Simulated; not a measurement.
# ESR parameters of MnSb2O6

Aim: the g tensor that the resonance of MnSb2O6 should show and the anisotropy of its spins, with the hyperfine coupling at the magnetic ion.

Calculated with an electronic-structure code; DFT, PBE+U, plane-wave PAW, PAW set soft_2, collinear spin, scalar-relativistic.

**1. Starting point**

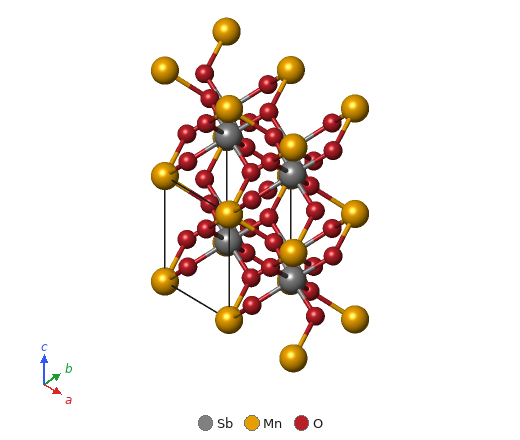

The starting structure, seen from a free direction (antimony grey, manganese orange, oxygen red). 2×1×2 cells are drawn. Some periodic images of atoms are drawn too.

The structure is an entry of the Crystallography Open Database.

The primitive cell that is run holds one Mn ion, whose images are parallel to it.

**2. The main run**

One collinear run gives the spin density, also at the nuclei; a second pass then couples the two spin channels by spin-orbit coupling for several directions of the moment, which gives orbital moments and direction energies. U = 4 eV on Mn is meant to offset the tendency of semilocal functionals to spread the spin.

The input, input.yaml:

```yaml
crystal:
  lattice:
    - [5.20649, 0.0, 0.0]
    - [-2.603245, 4.5089526045, 0.0]
    - [0.0, 0.0, 4.66276]
  atoms:
    - { symbol: Sb, position: [0.6666666667, 0.3333333333, 0.5] }
    - { symbol: Sb, position: [0.3333333333, 0.6666666667, 0.5] }
    - { symbol: Mn, position: [0.0, 0.0, 0.0], spin: 5.0 }
    - { symbol: O, position: [0.3565, 0.3565, 0.7323] }
    - { symbol: O, position: [0.6435, 0.0, 0.7323] }
    - { symbol: O, position: [0.0, 0.6435, 0.7323] }
    - { symbol: O, position: [0.6435, 0.6435, 0.2677] }
    - { symbol: O, position: [0.0, 0.3565, 0.2677] }
    - { symbol: O, position: [0.3565, 0.0, 0.2677] }
magnetization:
  spin_polarized: true
kpoints:
  mp_grid: { grid: [4, 4, 4] }
scf:
  lower_state_search: "off"
  occupations: { method: fermi_dirac, width: 0.01 }
hamiltonian:
  xc: pbe
  hubbard: [{ species: Mn, l: d, u_eff: 4 }]
output:
  efg:
    contact_densities: true
    quadrupole_moments_barn: { Sb: -0.543, Mn: 0.33, O: -0.02558 }
  forces: true
  eigenstates:
    nscf_kmesh: { grid: [4, 4, 4] }
    top_band: c57
    magnetocrystalline_anisotropy:
      directions:
# [... lines on directions and stored grids left out ...]
```

Launch:

```
$ dft run input.yaml --threads 2 --pin off --max-ram 5120MiB --backend cpu --events-out ev --progress --plain --runs-dir out
```

Numbers of over 12 decimals in the logs are rounded to 6 here.

The log of the run:

```text
[...]
Sb: output.efg is read without spin–orbit coupling, which moves field gradients at and beside such atoms by some per cent and up to a factor of two; PAW files take it under magnetization.noncollinear and magnetization.spin_orbit
Engine: dft, aarch64-unknown-linux-gnu
Pseudopotentials: kind: paw
Pseudopotential: Sb, paw, valence charge 15, recommended cutoff 420 eV (normal), Sb.paw
Pseudopotential: Mn, paw, valence charge 15, recommended cutoff 420 eV (normal), Mn.paw
Pseudopotential: O, paw, valence charge 6, recommended cutoff 420 eV (normal), O.paw
Functional definition: PBE
  parameter kappa = 0.804
  parameter beta = 0.066725
  exchange = pbe_x(kappa = kappa, mu = beta*pi^2/3)
  correlation = pbe_c(beta = beta)
Crystal: 9 atoms, lattice volume = 109.462 Å³
Basis set: ecut = 420 eV, 2121 PW (Γ), exchange–correlation on 72×72×64 points (8 copies of the dense FFT grid, shifted against one another)
Bands: 52, of which v1, the nominal top of the filled ones, is band 41 counted from 1 (40 counted from 0)
Symmetry: 12 space group operations
Space group: P-31m (ITA 162), of the structure as read, at distance tolerance 4.8e-5 Å
Magnetic group: BNS 162.73 (UNI 1303), of the structure as read, at distance tolerance 4.8e-5 Å
k-points: 13 of 64
Non-local potential: Sb, projectors of the file, l = 0: 2, l = 1: 2, l = 2: 2, l = 3: 2
Non-local potential: Mn, projectors of the file, l = 0: 3, l = 1: 2, l = 2: 3, l = 3: 1
Non-local potential: O, projectors of the file, l = 0: 2, l = 1: 2, l = 2: 1
PAW form: soft (Blöchl's): semilocal exchange-correlation on the pseudo side does not see the compensation charge
PAW one-centre angular grid: Sb, 590 points (default); XC on 64 Gauss nodes
PAW one-centre angular grid: Mn, 590 points (default); XC on 64 Gauss nodes
PAW one-centre angular grid: O, 110 points (default); XC on 64 Gauss nodes
Initial density: superposition of atomic densities (chi_scale 0.1, normalization cell, long waves kept (reshape's long-wave potential 0.06 eV rms))
Starting moments: Σ|m| = 5 μB on 1 of 9 sites
Initial wavefunctions: pseudopotential atomic-orbital guess
Functional: x = pbe(κ = 0.804, μ = 0.219515), c = pbe(β = 0.066725)
SCF iter   1: F=—  HF=-20273.829675 eV  |F-HF|=—  |Δ(HF+E_count)|=         —  Δρ=7.03e-2 (↑7.03e-2 ↓6.73e-2)  dr2=2.08e1  dr2_m=1.42e-1  M=5.000 μB ∫|m|=5.000 μB  β_m=0.30  ethr=3.10e-3  ⟨swp⟩=6.0  Hψ=5172  notcnv=0
preconditioner: auto → Resta (q_TF=auto, 2.595 Å⁻¹)  ε∞=3.5  [insulator: Δε(μ)=0.762 eV  Ē_g=19.263 eV  σ=0.010 eV  W_gap=1.00  n_scr=26 (ndim 8)  ℏωp=30.3 eV  f_vac=0.004  D(μ)=0.00/eV (n_scr^D=0)  ε∞_Penn≈3.5]
spin=Collinear: Resta preconditioning applied to the charge; magnetization (m = ρ↑ − ρ↓) channel mixes plain (no charge-response kernel on spin).
SCF iter   2: F=—  HF=-20269.953765 eV  |F-HF|=—  |Δ(HF+E_count)|=    3.88e0  Δρ=3.33e-2 (↑3.33e-2 ↓2.76e-2)  dr2=3.53e0  dr2_m=4.85e-2  M=5.000 μB ∫|m|=5.001 μB  β_m=0.30  ethr=3.10e-3  ⟨swp⟩=3.1  Hψ=2919  notcnv=0  defer=130
Mixer restart at iter 2: flushing history
spin-set hold released at iteration 2 (the charge has settled, or the pull on large starting moments outlasts its swing): the magnetisation degrees of freedom join the quasi-Newton model from the next iteration; the mixer history was flushed
SCF iter   3: F=—  HF=-20269.347823 eV  |F-HF|=—  |Δ(HF+E_count)|=   6.06e-1  Δρ=2.11e-2 (↑2.11e-2 ↓1.94e-2)  dr2=1.42e0  dr2_m=1.32e-2  M=5.000 μB ∫|m|=5.004 μB  β_m=0.55  ethr=3.10e-3  ⟨swp⟩=2.2  Hψ=1570  notcnv=0  defer=130
SCF iter   4: F=—  HF=-20269.049055 eV  |F-HF|=—  |Δ(HF+E_count)|=   2.99e-1  Δρ=5.01e-3 (↑4.90e-3 ↓5.01e-3)  dr2=7.48e-2  dr2_m=3.74e-4  M=5.000 μB ∫|m|=5.008 μB  β_m=0.64  ethr=1.75e-3  ⟨swp⟩=2.9  Hψ=2405  notcnv=0  defer=113
SCF iter   5: F=—  HF=-20269.066537 eV  |F-HF|=—  |Δ(HF+E_count)|=   1.75e-2  Δρ=1.85e-3 (↑1.85e-3 ↓1.26e-3)  dr2=7.22e-3  dr2_m=3.31e-4  M=5.000 μB ∫|m|=5.009 μB  β_m=0.82  ethr=9.23e-5  ⟨swp⟩=2.6  Hψ=2335  notcnv=0  defer=113
SCF iter   6: F=—  HF=-20269.071422 eV  |F-HF|=—  |Δ(HF+E_count)|=   4.89e-3  Δρ=1.14e-3 (↑1.14e-3 ↓7.11e-4)  dr2=2.10e-3  dr2_m=1.38e-4  M=5.000 μB ∫|m|=5.009 μB  β_m=0.67  ethr=8.91e-6  ⟨swp⟩=3.0  Hψ=2650  notcnv=0  defer=113
SCF iter   7: F=—  HF=-20269.070926 eV  |F-HF|=—  |Δ(HF+E_count)|=   4.96e-4  Δρ=1.95e-4 (↑1.95e-4 ↓1.59e-4)  dr2=8.93e-5  dr2_m=7.19e-6  M=5.000 μB ∫|m|=5.009 μB  β_m=0.83  ethr=2.59e-6  ⟨swp⟩=2.0  Hψ=2475  notcnv=0  defer=113
SCF iter   8: F=—  HF=-20269.071138 eV  |F-HF|=—  |Δ(HF+E_count)|=   2.11e-4  Δρ=4.36e-5 (↑3.50e-5 ↓4.36e-5)  dr2=7.39e-6  dr2_m=9.13e-8  M=5.000 μB ∫|m|=5.009 μB  β_m=0.88  ethr=1.10e-7  ⟨swp⟩=2.0  Hψ=2527  notcnv=0  defer=113
SCF iter   9: F=—  HF=-20269.071147 eV  |F-HF|=—  |Δ(HF+E_count)|=   9.60e-6  Δρ=2.08e-5 (↑2.08e-5 ↓9.23e-6)  dr2=4.21e-7  dr2_m=1.33e-7  M=5.000 μB ∫|m|=5.009 μB  β_m=0.94  ethr=9.13e-9  ⟨swp⟩=2.0  Hψ=2268  notcnv=0  defer=113
SCF iter  10: F=-20269.071148 eV  HF=-20269.071148 eV  |F-HF|=2.25e-8  |Δ(HF+E_count)|=   7.86e-7  Δρ=2.80e-6 (↑2.80e-6 ↓2.60e-6)  dr2=1.84e-8  dr2_m=3.13e-9  M=5.000 μB ∫|m|=5.009 μB  ethr=1.23e-10  ⟨swp⟩=16.7  Hψ=10272  notcnv=0
SCF 1 converged in 10 iterations: F = -20269.071148 eV  dr2 = 1.84e-8
  greatest PAW one-centre occupation: 1.004 electrons in one spin orbital (limit 2), on the Mn atom at site 2 (counted from 0), in its partial waves of l = 1
NSCF: frozen V_eff on 13 k-points
Magnetocrystalline anisotropy: 0 of 13 k-points coupled
Magnetocrystalline anisotropy: 13 of 13 k-points coupled
SCF converged after 10 iterations
Magnetization: 5.0000 μB (43.0000 up, 38.0000 down)
Absolute magnetization: 5.0091 μB (∫|ρ↑−ρ↓|, with the PAW one-centre terms)
Spin contamination: 0.0060 ħ² per cell (⟨S²⟩ above its minimum at these occupations)
Per-site moments (μB) at R_I (Å): [(0.00603737, 0.824009), (0.00603737, 0.824009), (4.329266, 0.922674), (0.017073, 0.824009), (0.017073, 0.824009), (0.017073, 0.824009), (0.017073, 0.824009), (0.017073, 0.824009), (0.017073, 0.824009)]
Free energy (F): -20269.071148 eV
Harris-Foulkes:  -20269.071148 eV  (|F-HF|=2.25e-8)
Internal energy: -20269.071148 eV  (E = F + TS)
E sigma→0 (E₀):  -20269.071148 eV
Fermi energy:    9.759031 eV
[...]
--- Forces (eV/Å), atoms counted from 1 ---
  atom   1  Sb    -0.00000000    -0.00000000    -0.00000000
  atom   2  Sb    -0.00000000     0.00000000     0.00000000
  atom   3  Mn     0.00000000     0.00000000    -0.00000000
  atom   4  O     -0.03424363    -0.05931170     0.18590927
  atom   5  O      0.06848725     0.00000000     0.18590927
  atom   6  O     -0.03424363     0.05931170     0.18590927
  atom   7  O      0.03424363     0.05931170    -0.18590927
  atom   8  O      0.03424363    -0.05931170    -0.18590927
  atom   9  O     -0.06848725    -0.00000000    -0.18590927
  max |Σ_I F_I| component: 1.67e-16 eV/Å
--- PAW observables at the nuclei: V_zz in 10²¹ V/m², potentials from the cell's mean, atoms counted from 1 ---
  atom   1  Sb V_zz =    +5.584702   η = 0.0000   by run symmetry: allowed   C_q = -73.3254 MHz
            electrostatic potential = -8408.344856 V   contact ρ = 1349947.762292 e/Å³   contact ρ_s (e/Å³): all electrons +2.351465, valence +2.305046
  atom   2  Sb V_zz =    +5.584702   η = 0.0000   by run symmetry: allowed   C_q = -73.3254 MHz
            electrostatic potential = -8408.344856 V   contact ρ = 1349947.762292 e/Å³   contact ρ_s (e/Å³): all electrons +2.351465, valence +2.305046
  atom   3  Mn V_zz =    -0.154252   η = 0.0000   by run symmetry: allowed   C_q = -1.2308 MHz
            electrostatic potential = -3030.704543 V   contact ρ = 87775.459914 e/Å³   contact ρ_s (e/Å³): all electrons -4.734145, valence +5.101686
[...]
atom   7  O  V_zz =   -10.780373   η = 0.3968   by run symmetry: allowed   C_q = +6.6679 MHz
            electrostatic potential = -625.564208 V   contact ρ = 2158.265830 e/Å³   contact ρ_s (e/Å³): all electrons +0.466339, valence +0.479361
  atom   8  O  V_zz =   -10.780373   η = 0.3968   by run symmetry: allowed   C_q = +6.6679 MHz
            electrostatic potential = -625.564208 V   contact ρ = 2158.265830 e/Å³   contact ρ_s (e/Å³): all electrons +0.466339, valence +0.479361
  atom   9  O  V_zz =   -10.780373   η = 0.3968   by run symmetry: allowed   C_q = +6.6679 MHz
            electrostatic potential = -625.564208 V   contact ρ = 2158.265830 e/Å³   contact ρ_s (e/Å³): all electrons +0.466339, valence +0.479361
--- Band table (eV; the first three rows and the last of 26) ---
[...]
Occupation matrices written to <dir>
```

It took 82 s on 2 threads of Arm Neoverse V2, shared host; peak memory 0.59 GiB; 2.7 min of CPU time.

The cell carries 5.00 μB, S = 5/2 on each ion. Mn (atom 3) has 6 O at 2.24 Å round it and 4.33 μB in its sphere.

From the anisotropy table, summed over the spheres:

| direction | energy (meV) | orbital moment (μB) | on atom 3 (μB) |
| --- | --- | --- | --- |
| [1 0 0] | 0.0000 | -0.0012 | -0.0004 |
| [0 1 0] | 0.0000 | -0.0012 | -0.0004 |
| [0 0 1] | 0.0361 | -0.0017 | -0.0006 |
| [1 1 0] | 0.0000 | -0.0012 | -0.0004 |
| [1 0 1] | 0.0182 | -0.0015 | -0.0005 |
| [0 1 1] | 0.0181 | -0.0015 | -0.0005 |
| [1 1 1] | 0.0121 | -0.0014 | -0.0005 |

With g(n) = 2.0023 + L(n)/S, L and S summed over the cell's ions (S = 5/2), fitted to a symmetric tensor and averaged over the point group, the principal values are:

| g | axis x | axis y | axis z |
| --- | --- | --- | --- |
| 2.0016 | 0.00 | 0.00 | 1.00 |
| 2.0018 | 0.00 | 1.00 | 0.00 |
| 2.0018 | 1.00 | 0.00 | 0.00 |

The direction energies per ion, fitted to a tensor and divided by S(S − 1/2), give D = +0.0583 cm⁻¹ (+1.75 GHz).

Isotropic hyperfine couplings from the spin density at the nuclei:

| atom | nucleus | atoms with this value | A_iso (MHz) |
| --- | --- | --- | --- |
| 3 | ⁵⁵Mn | 1 | -154.9 |
| 1 | ¹²¹Sb | 2 | 74.9 |
| 4 | ¹⁷O | 6 | -8.4 |

The ion's own value rests on core polarisation and comes out too small in this program at this level.

**3. The ladder**

No level is known beforehand to be right for these quantities, so U and numerical settings are varied.

Times are on 2 threads of Arm Neoverse V2, shared host.

| run | mesh | time | moment (μB) | g₁ | g₂ | g₃ | D (MHz) | A_iso ⁵⁵Mn (MHz) | A_iso ¹²¹Sb (MHz) |
| --- | --- | --- | --- | --- | --- | --- | --- | --- | --- |
| PBE+U Mn 4 eV | 4×4×4 | 82 s | 5.00 | 2.0016 | 2.0018 | 2.0018 | 1748 | -154.9 | 74.9 |
| PBE | 4×4×4 | 83 s | 5.00 | 2.0016 | 2.0021 | 2.0021 | 2533 | -153.0 | 128.9 |
| PBE+U Mn 2 eV | 4×4×4 | 87 s | 5.00 | 2.0016 | 2.0019 | 2.0020 | 2078 | -154.4 | 94.5 |
| PBE+U Mn 4 eV, smearing 0.05 eV | 4×4×4 | 89 s | 5.00 | 2.0016 | 2.0018 | 2.0018 | 1748 | -154.9 | 74.9 |

**4. Results**

```
spin                : S = 5/2 on Mn (as for Mn²⁺ high-spin d⁵), 6 O at 2.24 Å
g                   : ⊥ 2.0018, ∥ 2.0016
D                   : +0.0583 cm⁻¹ (+1.75 GHz)
A_iso on Mn, atom 3 : -154.9 MHz (⁵⁵Mn)
A_iso on Sb, atom 1 : 74.9 MHz (¹²¹Sb), unsettled: 74.9 to 128.9 over the runs
A_iso on O, atom 4  : -8.4 MHz (¹⁷O)
```

As a paramagnet of local spins, MnSb2O6 has S = 5/2 on each ion and g = ⊥ 2.0018, ∥ 2.0016, with D = +0.0583 cm⁻¹ (+1.75 GHz) (PBE+U Mn 4 eV); the run puts the contact coupling on Mn at -155 MHz. The shift from the free-electron value is small, as for a half-filled shell without orbital momentum. D > 0: the spin prefers the plane across the main axis. The mean g shift is -0.000 at U = 0 eV, -0.000 at U = 2 eV and -0.001 at U = 4 eV. The run with smearing 0.05 eV moves g by less than 0.0001. Over the levels the principal g values move by up to 0.0002. Over the levels whose D holds up it spans +0.0583 cm⁻¹ (+1.75 GHz) to +0.0845 cm⁻¹ (+2.53 GHz). Orbital moments are counted in the atomic spheres alone. The contact coupling of a d ion comes from core polarisation, which the runs underestimate, at times by more than half, by the functional and perhaps by the program's treatment of the core; the orbital part of the hyperfine coupling isn't included. Contact couplings are scalar-relativistic, without spin-orbit terms, which matters on the heavy nuclei. The parallel pattern is a device, not a claim about the crystal's order. In it the couplings also hold the fields sent by neighbouring ions, which cancel in part in other patterns, so they aren't those of a dilute ion. In a concentrated magnet the direction energies also hold anisotropic exchange, and the dipolar anisotropy, which can be as large as this, is left out, so the crystal's easy axis can differ.

[Logs are printed without paths, hosts, clocks, repeated set-up lines and the standing remarks that a program may print on its own settings, such as how far it seeks lower states.]

[Hosts, paths, dates, database ids (printed as entryN), source tags and the programs' standing remarks are cut or masked in the printed files.]

[A later check with an all-electron program, on Mn²⁺ in one crystal, gave about the same coupling, so for Mn the shortfall against experiment is probably not the program's treatment of the core; other ions were not checked so.]
